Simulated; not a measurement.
# Ti12CO: single-point calculation (part 1 of 2)

System: Ti12CO (slab, 14 atoms in the cell).
Method: DFT PBE+D3(BJ), scalar-relativistic, plane waves, PAW, PAW set soft_1, no spin polarisation.

The structure derives from an entry of the Crystallography Open Database. Figures and captions count atoms from 1; the log counts them from 0 in places.

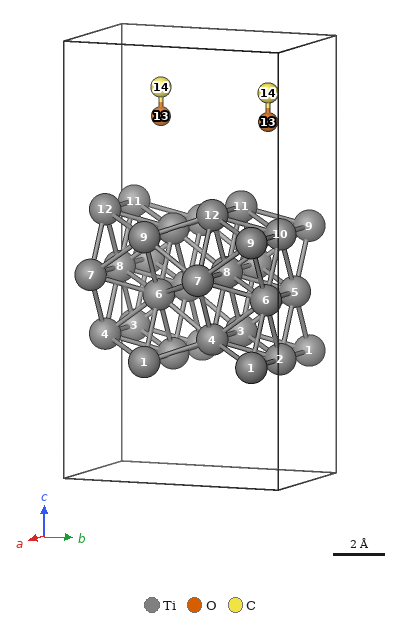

The structure (ball-and-stick view of the 1 × 2 repeat of the cell, with the vacuum cut short, seen slightly off an axis; atoms are numbered from 1 in the order of the input).

## Summary

| quantity | value |
| --- | --- |
| outcome | converged |
| electrons treated | 154 |
| free energy | −30811.1943 eV |
| work function, top face | 3.93 eV |
| work function, bottom face | 3.79 eV |
| Fermi energy | 2.024 eV |
| gap on the k-point mesh | none (metallic) |
| work function (upper face) | 3.93 eV |
| largest force (length of the vector) | 1.487 eV/Å |
| hardware | 4 threads of AMD EPYC (Zen 3), 32 GiB of memory available, shared host |
| wall time | 40 s (CPU time 2.4 min) |
| peak memory | 1.7 GiB |

## The input
```yaml
crystal:
  lattice:
    - [5.7723543929, 0.0, 0.0]
    - [0.0, 4.5739693184, 0.0]
    - [0.0, 0.0, 24.9019456848]
  atoms:
    - { symbol: Ti, position: [0.0, 0.75, 0.1606300187] }
    - { symbol: Ti, position: [0.5, 0.75, 0.1606300187] }
    - { symbol: Ti, position: [0.25, 0.25, 0.1940879501] }
    - { symbol: Ti, position: [0.75, 0.25, 0.1940879501] }
    - { symbol: Ti, position: [0.25, 0.75, 0.2610038129] }
    - { symbol: Ti, position: [0.75, 0.75, 0.2610038129] }
    - { symbol: Ti, position: [0.0, 0.25, 0.2943786325] }
    - { symbol: Ti, position: [0.5, 0.25, 0.2943786325] }
    - { symbol: Ti, position: [0.0, 0.75, 0.358860035] }
    - { symbol: Ti, position: [0.5, 0.75, 0.358860035] }
    - { symbol: Ti, position: [0.25, 0.25, 0.3916138043] }
    - { symbol: Ti, position: [0.75, 0.25, 0.3916138043] }
    - { symbol: O, position: [0.25, 0.5, 0.5281493202] }
    - { symbol: C, position: [0.25, 0.5, 0.5743304506] }
basis:
  ecutwfc: 420
kpoints:
  mp_grid: { grid: [5, 6, 1] }
hamiltonian:
  xc: pbe
  pseudopotentials: { kind: paw, paw: { folder: soft_1 } }
  dispersion: d3bj
scf:
  occupations: { method: gaussian, width: 0.1 }
output:
  forces: true
  eigenvalues: true
efield:
  axis: 3
  dipole_correction: true
  ramp_width: 0.04
```

Launched with:
```bash
dft run input.yaml --threads 4 --pin off --max-ram 12288MiB --backend cpu --events-out ev --progress --plain --runs-dir out
```

## Log
```
Engine: dft, x86_64-unknown-linux-gnu
Pseudopotentials: kind: paw
Pseudopotential: Ti, paw, valence charge 12, recommended cutoff 420 eV (normal), [file]
Pseudopotential: O, paw, valence charge 6, recommended cutoff 420 eV (normal), [file]
Pseudopotential: C, paw, valence charge 4, recommended cutoff 420 eV (normal), [file]
Functional definition: PBE
  parameter kappa = 0.804
  parameter beta = 0.06672455060314922
  exchange = pbe_x(kappa = kappa, mu = beta*pi^2/3)
  correlation = pbe_c(beta = beta)
Crystal: 14 atoms, lattice volume = 657.475 Å³
Basis set: ecut = 420 eV, 12907 PW (Γ), exchange–correlation on 80×64×360 points (8 copies of the dense FFT grid, shifted against one another)
Bands: 93, of which v1, the nominal top of the filled ones, is band 77 counted from 1 (76 counted from 0)
Symmetry: 2 space group operations
Space group: Pm (ITA 6), of the structure as read, at distance tolerance 8.7e-5 Å
k-points: 12 of 30 (time reversal used)
Non-local potential: Ti, projectors of the file, l = 0: 3, l = 1: 2, l = 2: 3, l = 3: 1
Non-local potential: O, projectors of the file, l = 0: 2, l = 1: 2, l = 2: 1
Non-local potential: C, projectors of the file, l = 0: 2, l = 1: 2, l = 2: 1
PAW form: soft (Blöchl's): semilocal exchange-correlation on the pseudo side does not see the compensation charge
PAW one-centre angular grid: Ti, 590 points (default); XC on 64 Gauss nodes
PAW one-centre angular grid: O, 110 points (default); XC on 64 Gauss nodes
PAW one-centre angular grid: C, 110 points (default); XC on 64 Gauss nodes
Initial wavefunctions: pseudopotential atomic-orbital guess
Functional: x = pbe(κ = 0.804, μ = 0.2195149727645171), c = pbe(β = 0.06672455060314922)
SCF iter   1: F=—  HF=-30823.646463 eV  |F-HF|=—  |Δ(HF+E_count)|=         —  Δρ=5.45e-2  dr2=1.54e2  ethr=3.10e-3  p=-0.000 e·Å  D=-3.20e-7 V/Å  ΔV_dip=0.00 eV  dr2_dipole=3.14e-1  V_vac-E_F(+/−)=8.19/8.19 eV  ⟨swp⟩=9.8  Hψ=5592  notcnv=0
efield: sawtooth ramp at fractional position 0.8475 (placed from the atoms, in the widest stretch of the axis that holds none; the zero of the levels goes with the place), width 0.0400; the density the first Hamiltonian is built on has a dipole p = -0.000 e·Å; the dipole correction subtracts the counter field D = -3.20e-7 V/Å, which shifts the + side's vacuum level by +0.00 eV against the − side's; the planar-averaged density in the ramp window peaks in size at 8.7e-7 e/Å³
preconditioner: auto → LDOS  [metal: Δε(μ)=0.039 eV  Ē_g=3.182 eV  σ=0.100 eV  W_gap=0.21  n_scr=108 (ndim 8)  ℏωp=10.8 eV  f_vac=0.549  D(μ)=15.89/eV (n_scr^D=108)  β→1.0]
SCF iter   2: F=—  HF=-30834.037439 eV  |F-HF|=—  |Δ(HF+E_count)|=    1.04e1  Δρ=8.10e-2  dr2=9.36e2  ethr=3.10e-3  p=0.159 e·Å  D=4.39e-2 V/Å  ΔV_dip=-1.09 eV  dr2_dipole=2.65e2  V_vac-E_F(+/−)=-0.56/0.53 eV  ⟨swp⟩=16.7  Hψ=11040  notcnv=0  defer=42  recentre
SCF iter   3: F=—  HF=-30815.024220 eV  |F-HF|=—  |Δ(HF+E_count)|=    1.90e1  Δρ=3.13e-2  dr2=5.26e1  ethr=3.10e-3  p=0.022 e·Å  D=6.16e-3 V/Å  ΔV_dip=-0.15 eV  dr2_dipole=5.36e-2  V_vac-E_F(+/−)=6.64/6.79 eV  ⟨swp⟩=12.8  Hψ=6107  notcnv=0  defer=49
SCF iter   4: F=—  HF=-30818.782597 eV  |F-HF|=—  |Δ(HF+E_count)|=    3.76e0  Δρ=4.93e-2  dr2=1.16e2  ethr=3.10e-3  p=-1.344 e·Å  D=-3.70e-1 V/Å  ΔV_dip=9.21 eV  dr2_dipole=7.50e1  V_vac-E_F(+/−)=13.30/4.10 eV  ⟨swp⟩=9.6  Hψ=3434  notcnv=0  defer=49  recentre
SCF iter   5: F=—  HF=-30812.134206 eV  |F-HF|=—  |Δ(HF+E_count)|=    6.65e0  Δρ=1.57e-2  dr2=5.08e0  ethr=3.10e-3  p=-0.763 e·Å  D=-2.10e-1 V/Å  ΔV_dip=5.23 eV  dr2_dipole=4.58e-1  V_vac-E_F(+/−)=10.19/4.99 eV  ⟨swp⟩=6.1  Hψ=2617  notcnv=0  defer=34
SCF iter   6: F=—  HF=-30811.797760 eV  |F-HF|=—  |Δ(HF+E_count)|=   3.36e-1  Δρ=7.44e-3  dr2=1.94e0  ethr=3.10e-3  p=-0.841 e·Å  D=-2.31e-1 V/Å  ΔV_dip=5.76 eV  dr2_dipole=8.80e-1  V_vac-E_F(+/−)=10.34/4.60 eV  ⟨swp⟩=2.7  Hψ=1761  notcnv=0  defer=31
SCF iter   7: F=—  HF=-30811.588481 eV  |F-HF|=—  |Δ(HF+E_count)|=   2.09e-1  Δρ=5.15e-3  dr2=8.50e-1  ethr=1.26e-3  p=-0.655 e·Å  D=-1.80e-1 V/Å  ΔV_dip=4.49 eV  dr2_dipole=6.14e-1  V_vac-E_F(+/−)=8.70/4.23 eV  ⟨swp⟩=3.2  Hψ=1813  notcnv=0  defer=34
SCF iter   8: F=—  HF=-30811.442277 eV  |F-HF|=—  |Δ(HF+E_count)|=   1.46e-1  Δρ=3.98e-3  dr2=5.19e-1  ethr=5.52e-4  p=-0.378 e·Å  D=-1.04e-1 V/Å  ΔV_dip=2.59 eV  dr2_dipole=1.08e-1  V_vac-E_F(+/−)=6.56/3.98 eV  ⟨swp⟩=3.8  Hψ=1707  notcnv=0  defer=33
SCF iter   9: F=—  HF=-30811.303510 eV  |F-HF|=—  |Δ(HF+E_count)|=   1.39e-1  Δρ=2.21e-3  dr2=1.87e-1  ethr=3.37e-4  p=-0.316 e·Å  D=-8.68e-2 V/Å  ΔV_dip=2.16 eV  dr2_dipole=1.04e-1  V_vac-E_F(+/−)=6.02/3.86 eV  ⟨swp⟩=3.2  Hψ=1611  notcnv=0  defer=31
SCF iter  10: F=—  HF=-30811.230526 eV  |F-HF|=—  |Δ(HF+E_count)|=   7.30e-2  Δρ=1.91e-3  dr2=9.27e-2  ethr=1.21e-4  p=-0.149 e·Å  D=-4.10e-2 V/Å  ΔV_dip=1.02 eV  dr2_dipole=2.85e-3  V_vac-E_F(+/−)=4.83/3.81 eV  ⟨swp⟩=2.3  Hψ=1671  notcnv=0  defer=31
SCF iter  11: F=—  HF=-30811.194562 eV  |F-HF|=—  |Δ(HF+E_count)|=   3.60e-2  Δρ=9.84e-4  dr2=3.96e-2  ethr=6.02e-5  p=-0.012 e·Å  D=-3.42e-3 V/Å  ΔV_dip=0.09 eV  dr2_dipole=1.26e-2  V_vac-E_F(+/−)=3.92/3.84 eV  ⟨swp⟩=2.6  Hψ=1715  notcnv=0  defer=31
SCF iter  12: F=—  HF=-30811.194068 eV  |F-HF|=—  |Δ(HF+E_count)|=   4.94e-4  Δρ=4.67e-4  dr2=1.43e-2  ethr=2.57e-5  p=-0.011 e·Å  D=-2.95e-3 V/Å  ΔV_dip=0.07 eV  dr2_dipole=6.50e-3  V_vac-E_F(+/−)=3.90/3.83 eV  ⟨swp⟩=2.0  Hψ=1298  notcnv=0  defer=31
SCF iter  13: F=—  HF=-30811.194218 eV  |F-HF|=—  |Δ(HF+E_count)|=   1.50e-4  Δρ=1.83e-4  dr2=5.76e-4  ethr=9.29e-6  p=-0.023 e·Å  D=-6.29e-3 V/Å  ΔV_dip=0.16 eV  dr2_dipole=8.16e-6  V_vac-E_F(+/−)=3.96/3.80 eV  ⟨swp⟩=2.1  Hψ=1425  notcnv=0  defer=31
SCF iter  14: F=—  HF=-30811.194264 eV  |F-HF|=—  |Δ(HF+E_count)|=   4.57e-5  Δρ=6.47e-5  dr2=4.87e-5  ethr=3.74e-7  p=-0.020 e·Å  D=-5.59e-3 V/Å  ΔV_dip=0.14 eV  dr2_dipole=4.18e-7  V_vac-E_F(+/−)=3.94/3.80 eV  ⟨swp⟩=3.5  Hψ=1508  notcnv=0  defer=31
SCF iter  15: F=—  HF=-30811.194282 eV  |F-HF|=—  |Δ(HF+E_count)|=   1.80e-5  Δρ=2.96e-5  dr2=1.48e-5  ethr=3.16e-8  p=-0.020 e·Å  D=-5.56e-3 V/Å  ΔV_dip=0.14 eV  dr2_dipole=2.89e-6  V_vac-E_F(+/−)=3.93/3.79 eV  ⟨swp⟩=3.3  Hψ=1788  notcnv=0  defer=31
SCF iter  16: F=—  HF=-30811.194285 eV  |F-HF|=—  |Δ(HF+E_count)|=   2.93e-6  Δρ=1.00e-5  dr2=1.20e-6  ethr=9.63e-9  p=-0.020 e·Å  D=-5.60e-3 V/Å  ΔV_dip=0.14 eV  dr2_dipole=1.59e-8  V_vac-E_F(+/−)=3.93/3.79 eV  ⟨swp⟩=2.0  Hψ=1455  notcnv=0  defer=31
SCF iter  17: F=—  HF=-30811.194286 eV  |F-HF|=—  |Δ(HF+E_count)|=   1.12e-6  Δρ=4.51e-6  dr2=4.73e-7  ethr=7.76e-10  p=-0.020 e·Å  D=-5.64e-3 V/Å  ΔV_dip=0.14 eV  dr2_dipole=3.95e-8  V_vac-E_F(+/−)=3.93/3.79 eV  ⟨swp⟩=3.6  Hψ=1719  notcnv=0  defer=31
SCF iter  18: F=-30811.194286 eV  HF=-30811.194286 eV  |F-HF|=2.88e-8  |Δ(HF+E_count)|=   1.24e-7  Δρ=2.13e-6  dr2=3.60e-8  ethr=6.49e-11  p=-0.020 e·Å  D=-5.64e-3 V/Å  ΔV_dip=0.14 eV  dr2_dipole=1.86e-12  V_vac-E_F(+/−)=3.93/3.79 eV  ⟨swp⟩=22.9  Hψ=7239  notcnv=0
SCF 1 converged in 18 iterations: F = -30811.194286 eV  dr2 = 3.60e-8
  greatest PAW one-centre occupation: 0.999 electrons in one spin orbital (limit 2), on the Ti atom at site 4 (counted from 0), in its partial waves of l = 0
```

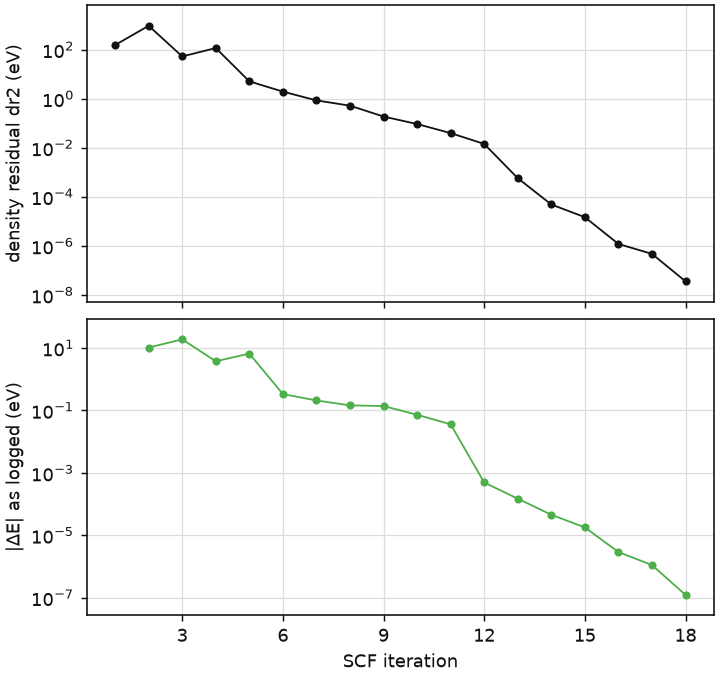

Convergence of the self-consistent field: density residual dr2 and size of the energy change against the SCF iteration. The residual falls unevenly and jumps up by a factor of two or more 2 times on the way down.

```
SCF converged after 18 iterations
Free energy (F): -30811.194286 eV
Harris-Foulkes:  -30811.194286 eV  (|F-HF|=2.88e-8)
Internal energy: -30811.091257 eV  (E = F + TS)
E sigma→0 (E₀):  -30811.142772 eV
Entropy (-TS):   -0.103029 eV (-7.359 meV/atom)
Fermi energy:    2.024040 eV
Dipole field:    D = -0.005641 V/Å  (p = -0.020497 e·Å, saw-weighted, corrected)
Work function:   Φ+ = 3.9312 eV   Φ− = 3.7907 eV
Levels:          The Fermi level and band energies are counted from a zero that moves with the ramp; work functions are not
--- Per-component energies (eV) ---
  E_band       = -3616.638003
  E_kinetic    = 3624.434358
  E_local      = -155442.900408  (includes V_loc(G=0)·N_el)
  E_nonlocal   = 810.670132
  E_hartree    = 75710.232958
  E_xc         = -1503.726017
  E_vxc        = -1882.508795  (∫ρ·V_xc dr)
  E_paw        = -12772.566746  (= ΣΔE_a)
  E_vpaw       = -2145.184585  (= ΣTr[D̂ρ^β])
  E_aug_tail   = -0.000147  (compensation charges beyond the density's cutoff)
  E_efield     = 0.000058  (sawtooth field / dipole correction)
  E_vefield    = -1.583309  (∫n·V_field dr)
  E_ewald      = 58768.101081
  E_disp       = -5.336526  (pairwise vdW)
  E_smearing   = -0.103029  (= −TS)
  E_closure    = -0.000000  (closes the sum)
  Σ components = -30811.194286   (vs F -30811.194286, Δ=0.00e0)
```
